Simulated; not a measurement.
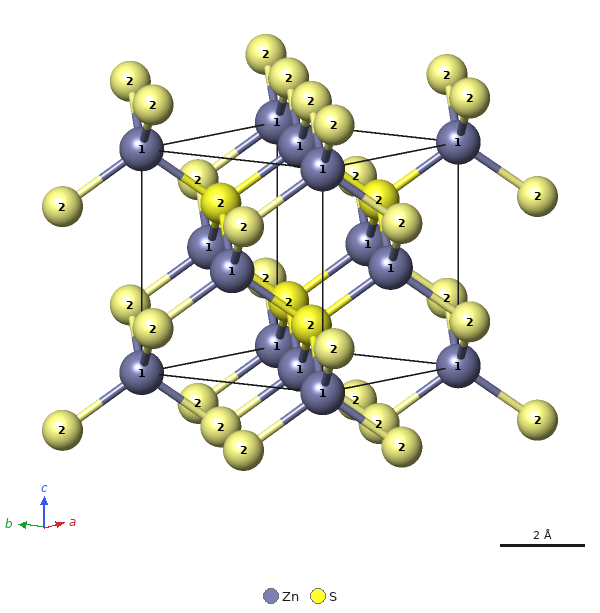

Fig. 1: The input geometry (ball-and-stick view of the cell 4 times as large as that of the calculation, set on its symmetry axes, seen at an oblique angle; neighbours outside the cell are drawn fainter; atoms are numbered from 1 in the order of the input). Near neighbours in the crystal (not all of them lie inside the picture): Zn has 4 S at 2.36 Å; S has 4 Zn at 2.36 Å.

## ZnS: single-point calculation

System: ZnS (F-43m, 2 atoms in the cell).
Method: DFT, PBE, dispersion d3bjatm, plane waves, PAW, no spin polarisation.

The structure derives from a Materials Project entry. Figures and captions count atoms from 1; the log counts them from 0 in places.

Input file
```yaml
crystal:
  lattice:
    - [0.0, 2.7211543806, 2.7211543806]
    - [2.7211543806, 0.0, 2.7211543806]
    - [2.7211543806, 2.7211543806, 0.0]
  atoms:
    - { symbol: Zn, position: [0.0, 0.0, 0.0] }
    - { symbol: S, position: [0.75, 0.75, 0.75] }
basis:
  ecutwfc: 420
kpoints:
  mp_grid: { grid: [10, 10, 10] }
hamiltonian:
  xc: pbe
  dispersion: d3bjatm
scf:
  occupations: { method: gaussian, width: 0.02 }
output:
  forces: true
  eigenvalues: true
  stress: true
```

Hardware: 8 threads of Intel Xeon (Granite Rapids), 32 GiB of memory available, shared host.

Launched with:
```bash
dft run input.yaml --threads 8 --pin off --max-ram 20480MiB --backend cpu --events-out ev --progress --plain --runs-dir out
```

The program's output
```
Engine: dft, x86_64-unknown-linux-gnu
Pseudopotentials: kind: paw
Pseudopotential: Zn, paw, valence charge 12, recommended cutoff 420 eV (normal), Zn.paw
Pseudopotential: S, paw, valence charge 6, recommended cutoff 420 eV (normal), S.paw
Functional definition: PBE
  parameter kappa = 0.804
  parameter beta = 0.06672455060314922
  exchange = pbe_x(kappa = kappa, mu = beta*pi^2/3)
  correlation = pbe_c(beta = beta)
Crystal: 2 atoms, lattice volume = 40.299 Å³
Basis set: ecut = 420 eV, 749 PW (Γ), exchange–correlation on 54×54×54 points (8 copies of the dense FFT grid, shifted against one another)
Bands: 13, of which v1, the nominal top of the filled ones, is band 9 counted from 1 (8 counted from 0)
Symmetry: 24 space group operations
Space group: F-43m (ITA 216), of the structure as read, at distance tolerance 3.4e-5 Å
k-points: 47 of 1000 (time reversal used)
Non-local potential: Zn, projectors of the file, l = 0: 2, l = 1: 2, l = 2: 3, l = 3: 1
Non-local potential: S, projectors of the file, l = 0: 2, l = 1: 2, l = 2: 2
PAW form: soft (Blöchl's): semilocal exchange-correlation on the pseudo side does not see the compensation charge
PAW one-centre angular grid: Zn, 590 points (default); XC on 64 Gauss nodes
PAW one-centre angular grid: S, 110 points (default); XC on 64 Gauss nodes
Initial density: superposition of atomic densities (neutral atoms: chi_scale 0, normalization atom), corrected by the library's trained network
Initial wavefunctions: pseudopotential atomic-orbital guess
Functional: x = pbe(κ = 0.804, μ = 0.2195149727645171), c = pbe(β = 0.06672455060314922)
SCF iter   1: F=—  HF=-4223.298525 eV  |F-HF|=—  |Δ(HF+E_count)|=         —  Δρ=6.08e-4  dr2=2.04e-4  ethr=1.77e-3  ⟨swp⟩=5.6  Hψ=3658  notcnv=0
preconditioner: auto → none  [insulator: Δε(μ)=2.011 eV  Ē_g=12.101 eV  σ=0.020 eV  W_gap=1.00  n_scr=14 (ndim 8)  ℏωp=24.8 eV  f_vac=0.030  D(μ)=0.00/eV (n_scr^D=0)  ε∞_Penn≈5.2]
SCF iter   2: F=—  HF=-4223.298819 eV  |F-HF|=—  |Δ(HF+E_count)|=   2.94e-4  Δρ=4.98e-4  dr2=4.57e-5  ethr=1.14e-6  ⟨swp⟩=2.4  Hψ=1551  notcnv=0
SCF iter   3: F=—  HF=-4223.298853 eV  |F-HF|=—  |Δ(HF+E_count)|=   3.42e-5  Δρ=1.67e-4  dr2=7.63e-6  ethr=2.54e-7  ⟨swp⟩=2.0  Hψ=987  notcnv=0
SCF iter   4: F=—  HF=-4223.298859 eV  |F-HF|=—  |Δ(HF+E_count)|=   5.42e-6  Δρ=7.34e-5  dr2=9.92e-7  ethr=4.24e-8  ⟨swp⟩=2.0  Hψ=987  notcnv=0
SCF iter   5: F=—  HF=-4223.298862 eV  |F-HF|=—  |Δ(HF+E_count)|=   3.62e-6  Δρ=3.16e-5  dr2=2.82e-7  ethr=5.51e-9  ⟨swp⟩=2.0  Hψ=1034  notcnv=0
SCF iter   6: F=-4223.298863 eV  HF=-4223.298863 eV  |F-HF|=8.32e-9  |Δ(HF+E_count)|=   4.49e-7  Δρ=3.49e-6  dr2=2.26e-9  ethr=5.56e-10  ⟨swp⟩=5.2  Hψ=2958  notcnv=0
SCF 1 converged in 6 iterations: F = -4223.298863 eV  dr2 = 2.26e-9
  greatest PAW one-centre occupation: 0.983 electrons in one spin orbital (limit 2), on the Zn atom at site 0 (counted from 0), in its partial waves of l = 2
```

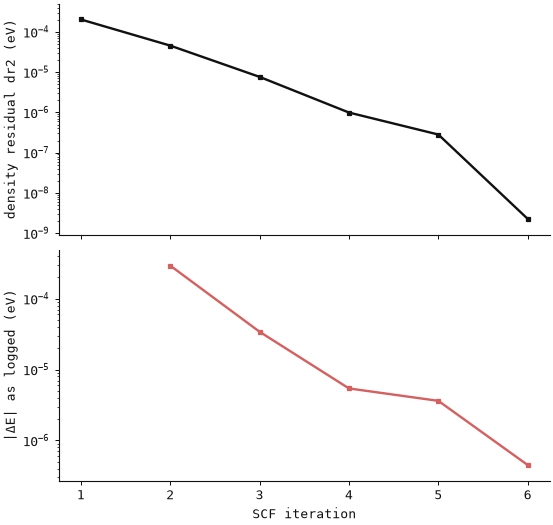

Fig. 2: Convergence of the self-consistent field: density residual dr2 and size of the energy change against the SCF iteration. The residual falls at every step.

```
SCF converged after 6 iterations
Free energy (F): -4223.298863 eV
Harris-Foulkes:  -4223.298863 eV  (|F-HF|=8.32e-9)
Internal energy: -4223.298863 eV  (E = F + TS)
E sigma→0 (E₀):  -4223.298863 eV
Fermi energy:    6.523433 eV
--- Per-component energies (eV) ---
  E_band       = 1.461133
  E_kinetic    = 237.812969
  E_local      = -2054.719536  (includes V_loc(G=0)·N_el)
  E_nonlocal   = 642.901400
  E_hartree    = 858.692564
  E_xc         = -234.120295
  E_vxc        = -139.176952  (∫ρ·V_xc dr)
  E_paw        = -2428.744500  (= ΣΔE_a)
  E_vpaw       = -402.741782  (= ΣTr[D̂ρ^β])
  E_aug_tail   = -0.000348  (compensation charges beyond the density's cutoff)
  E_ewald      = -1244.556676
  E_disp       = -0.564440  (pairwise vdW)
  E_smearing   = -0.000000  (= −TS)
  E_closure    = 0.000000  (closes the sum)
  Σ components = -4223.298863   (vs F -4223.298863, Δ=0.00e0)
--- Forces (eV/Å), atoms counted from 1 ---
  atom   1  Zn    -0.00000000     0.00000000    -0.00000000
  atom   2  S      0.00000000    -0.00000000    -0.00000000
  max |Σ_I F_I| component: 3.70e-17 eV/Å
--- Stress (GPa, compression-positive) ---
       -2.302298       0.000000       0.000000
       -0.000000      -2.302298       0.000000
       -0.000000       0.000000      -2.302298
  P = ⅓ Tr σ = -2.3023 GPa (-23.023 kbar)
--- Band table (eV; the first three rows and the last of 47) ---
  k-point 0: bands = ["-7.4829", "-0.7396", "-0.7396", "-0.7396", "-0.2644", "-0.2644", "5.5143", "5.5143", "5.5143", "7.5323", "11.8986", "11.8986", "11.8986"]
  k-point 1: bands = ["-7.4100", "-0.7387", "-0.7265", "-0.7265", "-0.2656", "-0.2656", "4.7320", "5.4207", "5.4207", "8.1453", "11.8022", "12.0636", "12.0636"]
  k-point 2: bands = ["-7.2093", "-0.7180", "-0.6939", "-0.6939", "-0.2656", "-0.2656", "3.4020", "5.1932", "5.1932", "8.8098", "12.0028", "12.3938", "12.3938"]
  k-point 46: bands = ["-6.2892", "-0.6199", "-0.4670", "-0.3508", "-0.2654", "0.0984", "1.0283", "2.9125", "2.9264", "10.8241", "11.1630", "13.8052", "14.0391"]
```

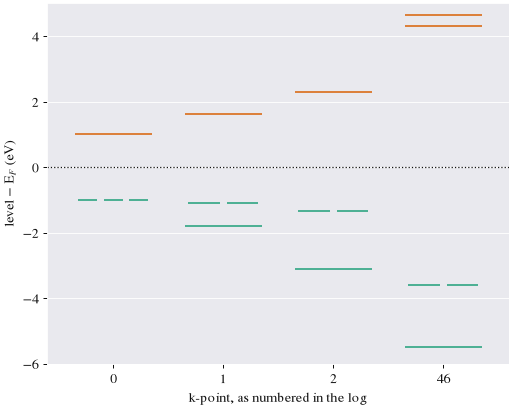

Fig. 3: Kohn–Sham levels near the Fermi level (dotted) at the few k-points that the log prints; levels within 0.02 eV of each other stand side by side. Among these points the highest filled and lowest empty levels are 2.02 eV apart, which is the gap on the mesh.

Results in brief

```csv
quantity,value
outcome,converged
space group (tolerance 0.01 Å),F-43m (216)
electrons treated,18
free energy,−4223.2989 eV
Fermi energy,6.523 eV
gap on the k-point mesh,2.02 eV
pressure,−2.30 GPa
largest force (length of the vector),under 0.001 eV/Å
peak memory,0.42 GiB
```

Remarks

Settings chosen away from the usual ones: hamiltonian.dispersion set to d3bjatm.

Time and hardware: the run behind this (2 atoms in its input) took 0.3 s of wall time on 8 threads of Intel Xeon 6975P-C (Granite Rapids). The machine was shared, so the time is rough. The program was a development build.
